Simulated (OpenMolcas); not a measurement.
Run report: SF2, geometry relaxation (part 1 of 5)

- system: SF2 (sulfur difluoride)
- method: B3LYP/6-31G*, RKS (OpenMolcas 26.06)

The geometry comes from this level: PBE0-D4/def2-TZVP.

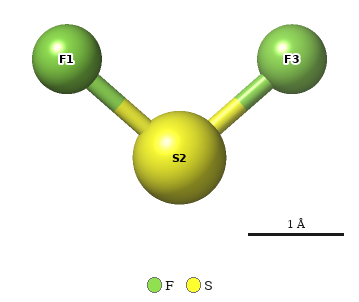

**Figure 1.** The starting structure (ball-and-stick view, seen at a tilt; atoms are numbered from 1 in the order of the input). Bond lengths as drawn: F–S 1.59 Å.

## The input
```
&GATEWAY
 BasLib = $CurrDir
 Coord
 3
 bohr
 F      0.83174406     2.10978473     0.69050593
 S     -1.13759623     0.23910705    -0.59573616
 F      0.30583328    -2.34887288    -0.09476977
 Basis = 6-31Gs
 Group = NoSym
>>> EXPORT MOLCAS_MAXITER=50
>>> Do While

&SEWARD

&SCF
 KSDFT = B3LYP
 PrOrbitals = 0

&SLAPAF
>>> EndDo
>>> COPY $Project.Opt.xyz $CurrDir/final.xyz
>>> COPY $Project.slapaf.h5 $CurrDir/final.slapaf.h5

&MCKINLEY
```

Hardware: 1 thread of Intel Xeon @ 2.90GHz (Ice Lake), 64 GiB of memory available, shared host.

Launched with:
```bash
export MOLCAS_MEM=1860
pymolcas test.inp > test.log
```

## The program's output
```
--- Start Module: gateway ---

                                              &GATEWAY

                       available to each process: 1.9 GB of memory, 1 thread

 Basis Set     1 Label: F.6-31GS
 Basis set is read from library:.
 basistype.tbl is not found

 Basis Set     2 Label: S.6-31GS
 Basis set is read from library:.
 basistype.tbl is not found

 Basis Set     3 Label: F.6-31GS
 Basis set is read from library:.
 basistype.tbl is not found

++    Symmetry information:
      ---------------------

                    Character Table for C1

                             E
                    a        1  x, y, xy, Rz, z, xz, Ry, yz, Rx, I
--

++    Basis set information:
      ----------------------

      Basis set label: F.6-31GS.........

      Electronic valence basis set:
      ------------------
      Associated Effective Charge   9.000000 au
      Associated Actual Charge      9.000000 au
      Nuclear Model: Point charge

      Shell  nPrim  nBasis  Cartesian Spherical Contaminant
         s      10       3        X
         p       4       2        X
         d       1       1        X

      Basis set label: S.6-31GS.........

      Electronic valence basis set:
      ------------------
      Associated Effective Charge  16.000000 au
      Associated Actual Charge     16.000000 au
      Nuclear Model: Point charge

      Shell  nPrim  nBasis  Cartesian Spherical Contaminant
         s      16       4        X
         p      10       3        X
         d       1       1        X

      Basis set label: F.6-31GS.........

      Electronic valence basis set:
      ------------------
      Associated Effective Charge   9.000000 au
      Associated Actual Charge      9.000000 au
      Nuclear Model: Point charge

      Shell  nPrim  nBasis  Cartesian Spherical Contaminant
         s      10       3        X
         p       4       2        X
         d       1       1        X
--

++    Molecular structure info:
      -------------------------

                    ************************************************
                    **** Cartesian Coordinates / bohr, angstrom ****
                    ************************************************

     Center  Label                x              y              z                     x              y              z
        1      F1               0.831744       2.109785       0.690506              0.440140       1.116450       0.365400
        2      S2              -1.137596       0.239107      -0.595736             -0.601990       0.126530      -0.315250
        3      F3               0.305833      -2.348873      -0.094770              0.161840      -1.242970      -0.050150

                    ***************************************
                    *    InterNuclear Distances / bohr    *
                    ***************************************

               1 F1            2 S2            3 F3
    1 F1       0.000000
    2 S2       3.005354        0.000000
    3 F3       4.557726        3.005345        0.000000

                    *******************************************
                    *    InterNuclear Distances / angstrom    *
                    *******************************************

               1 F1            2 S2            3 F3
    1 F1       0.000000
    2 S2       1.590365        0.000000
    3 F3       2.411845        1.590360        0.000000
--

            Nuclear Potential Energy            113.60114105 au

--- Stop Module: gateway /rc=_RC_ALL_IS_WELL_ ---

>>> EXPORT MOLCAS_MAXITER = 50

--- Start Module: seward ---

                                              &SEWARD

                       available to each process: 1.9 GB of memory, 1 thread

               SEWARD will generate:
                  Multipole Moment integrals up to order  2
                  Kinetic Energy integrals
                  Nuclear Attraction integrals (point charge)
                  One-Electron Hamiltonian integrals
                  Velocity integrals
                  Orbital angular momentum around ( -0.2109   0.0443  -0.1105 )
                  Velocity quadrupole around ( -0.2109   0.0443  -0.1105 )
                  Two-Electron Repulsion integrals

                   Integrals are discarded if absolute value <: 1.00E-14
                   Integral cutoff threshold is set to       <: 1.00E-16

            Nuclear Potential Energy            113.60114105 au

      Basis set specifications :
      Symmetry species         a
      Basis functions           49

--- Stop Module: seward /rc=_RC_ALL_IS_WELL_ ---

--- Start Module: scf ---

                                                &SCF

                       available to each process: 1.9 GB of memory, 1 thread

 ###############################################################################
 ###     Minimized-density-differences option turned off!                    ###
 ###############################################################################
++    Input section:
      --------------

      Header of the integral files:

      Cartesian coordinates in angstrom:
      -----------------------------------------------------
      No.  Label        X            Y            Z
      -----------------------------------------------------
       1   F1         0.44014000   1.11645000   0.36540000
       2   S2        -0.60199000   0.12653000  -0.31525000
       3   F3         0.16184000  -1.24297000  -0.05015000
      -----------------------------------------------------
      Nuclear repulsion energy =  113.60114105
--

++    Orbital specifications:
      -----------------------

      Symmetry species               1
                                     a
      Frozen orbitals                0
      Occupied orbitals             17
      Secondary orbitals            32
      Deleted orbitals               0
      Total number of orbitals      49
      Number of basis functions     49
--

      Molecular charge                           0.000

      Numerical integration parameters
      --------------------------------
      Radial quadrature type:                         MHL
      Size of radial grid:                            75
      Lebedev angular grid:                           29
      Angular grid pruned with the crowding factor:  3.00E+00
                                 and fading factor:  6.00E+00
      Screening threshold for integral computation:   1.00E-11
      Radial quadrature accuracy:                     1.00E-25
      Maximum batch size:                             128
      AO values are stored on disk
      The same grid will be used for all iterations.

      DFT functional specifications
      -----------------------------
      Using Libxc version: 6.2.2
      Please cite the following reference:
      S. Lehtola, C. Steigemann, M. J.T. Oliveira, and M. A.L. Marques.,  SoftwareX 7, 1–5 (2018) doi:10.1016/j.softx.2017.11.002

      * B3LYP

++    Optimization specifications:
      ----------------------------

      SCF Algorithm: Conventional
      D(i)-D(i-1) density differences are used
      Number of density matrices in core                 5
      Maximum number of NDDO SCF iterations            400
      Maximum number of HF SCF iterations              400
      Threshold for SCF energy change             1.00E-09
      Threshold for density matrix                1.00E-04
      Threshold for Fock matrix                   1.50E-04
      Threshold for linear dependence             1.00E-09
      Threshold at which DIIS is turned on        1.50E-01
      Maximum depth in the DIIS procedure                5
      Maximum depth in the BFGS Hessian update          30
      Threshold at which QNR/C2DIIS is turned on  7.50E-02
      Threshold for Norm(delta) (QNR/C2DIIS)      1.00E-03
      All orbitals punched on: SCFORB
--

      Input vectors read from INPORB
      Orbital file label: *Guess orbitals

++ Convergence information
                                   B3LYP      iterations: Energy and convergence statistics

Iter     Tot. B3LYP      One-elec.       Two-elec.     Energy      Max Dij or  Max Fij      DNorm      TNorm      AccCon     Time
         Energy          Energy          Energy        Change      Delta Norm                                                in Sec.
   1  -597.490637176 -1089.867703087   378.775924866   0.00E+00    5.12E-01*   2.85E-01*    7.96E+00   2.06E+02   None         0.
   2  -597.360162629 -1091.896060156   380.934756482   1.30E-01*   9.61E-02*   1.04E-01*    2.72E+00   2.07E+02   EDIIS        0.
   3  -597.781630506 -1092.820790331   381.438018780  -4.21E-01*   5.18E-02*   2.86E-02*    7.41E-01   2.07E+02   c2DIIS       0.
   4  -597.793572972 -1090.832358851   379.437644834  -1.19E-02*   5.04E-02*   1.92E-02*    3.31E-01   2.07E+02   QNRc2DIIS    0.
   5  -597.794017394 -1092.371175339   380.976016900  -4.44E-04*   2.63E-02*   2.00E-02*    2.38E-01   2.07E+02   QNRc2DIIS    0.
   6  -597.796313884 -1091.761679611   380.364224682  -2.30E-03*   7.70E-03*   4.15E-03*    1.06E-01   2.07E+02   QNRc2DIIS    0.
   7  -597.796526315 -1091.682670069   380.285002709  -2.12E-04*   1.86E-04    1.15E-04     3.80E-02   2.07E+02   QNRc2DIIS    0.
   8  -597.796526435 -1091.682726105   380.285058625  -1.20E-07*   4.71E-05    1.22E-05     1.03E-03   2.07E+02   QNRc2DIIS    0.
   9  -597.796526437 -1091.682262783   380.284595301  -2.70E-09*   7.72E-06    3.05E-06     2.62E-04   2.07E+02   QNRc2DIIS    0.
  10  -597.796526437 -1091.682421594   380.284754112  -1.22E-10    2.17E-06    6.93E-07     4.59E-05   2.07E+02   QNRc2DIIS    0.

       Convergence after  10 Iterations
--

 *****************************************************************************************************************************
 *                                             SCF/KS-DFT Program, Final results                                             *
 *                                                       Final Results                                                       *
 *****************************************************************************************************************************

::    Total KS-DFT energy                            -597.7965264375
      One-electron energy                           -1091.6824215941
      Two-electron energy                             380.2847541116
      Nuclear repulsion energy                        113.6011410450
      Kinetic energy (interpolated)                   595.2651444749
      Virial theorem                                    1.0042525285
      Total spin, S(S+1)                                0.0000000000
      Total spin, S                                     0.0000000000
      Max non-diagonal density matrix element           0.0000021354
      Max non-diagonal Fock matrix element              0.0000002086

      No orbitals printed

++    Molecular charges:
      ------------------

      Mulliken charges per centre
      ---------------------------

                F1      S2      F3
      Total    9.3182 15.3635  9.3182

      N-E     -0.3182  0.6365 -0.3182

      Total electronic charge=   34.000000

      Total            charge=   -0.000000
--

++    Molecular properties:
      ---------------------

      Charge (e):
                      =   -0.0000
      Dipole Moment (debye):
      Origin of the operator (angstrom)=   -0.1116    0.0235   -0.0585
                   X= -9.9458E-01               Y=  2.0901E-01               Z= -5.2085E-01           Total=  1.1420E+00
      Quadrupole Moment (debye*angstrom):
      Origin of the operator (angstrom)=   -0.1116    0.0235   -0.0585
                  XX= -2.1077E+01              XY= -2.7817E-01              XZ=  8.5269E-01              YY= -2.2114E+01
                  YZ= -8.7648E-02              ZZ= -2.2235E+01
      In traceless form (debye*angstrom)
                  XX=  1.0976E+00              XY= -4.1725E-01              XZ=  1.2790E+00              YY= -4.5753E-01
                  YZ= -1.3147E-01              ZZ= -6.4006E-01
--

--- Stop Module: scf /rc=_RC_ALL_IS_WELL_ ---
--- Module scf spent 1 second ---

--- Start Module: slapaf ---

                                              &SLAPAF

                       available to each process: 1.9 GB of memory, 1 thread

--- Stop Module: slapaf /rc=_RC_INVOKED_OTHER_MODULE_ ---

--- Start Module: alaska ---

                                              &ALASKA

                       available to each process: 1.9 GB of memory, 1 thread

                     Threshold for contributions to the gradient: 1.000E-07

                    ********************************************
                    * Symmetry Adapted Cartesian Displacements *
                    ********************************************

           Irreducible representation : a
           Basis function(s) of irrep: x, y, xy, Rz, z, xz, Ry, yz, Rx, I

 Basis Label        Type   Center Phase
   1   F1           x         1     1
   2   F1           y         1     1
   3   F1           z         1     1
   4   S2           x         2     1
   5   S2           y         2     1
   6   S2           z         2     1
   7   F3           x         3     1
   8   F3           y         3     1
   9   F3           z         3     1

                     No automatic utilization of translational and rotational invariance of the energy is employed.

 DFT contribution computed for a moving grid.

 Conventional ERI gradients!

 **************************************************
 *              Molecular gradients               *
 **************************************************

  Irreducible representation: a
 ------------------------------------------------------------------------------------------
                              X                       Y                       Z
 ------------------------------------------------------------------------------------------
  F1               -1.41991801855248E-02   -1.64468315320256E-02   -9.60414999103598E-03
  S2                2.39266886859681E-02   -5.03116350340305E-03    1.25297463842369E-02
  F3               -9.72750850042292E-03    2.14779950354220E-02   -2.92559639321910E-03
 ------------------------------------------------------------------------------------------

--- Stop Module: alaska /rc=_RC_ALL_IS_WELL_ ---

--- Start Module: slapaf ---

                                              &SLAPAF

                       available to each process: 1.9 GB of memory, 1 thread
```

The OpenMolcas run behind this (3 atoms in its input) needed 38 s on one thread of Intel Xeon Platinum 8375C (Ice Lake). The machine was shared with other jobs.
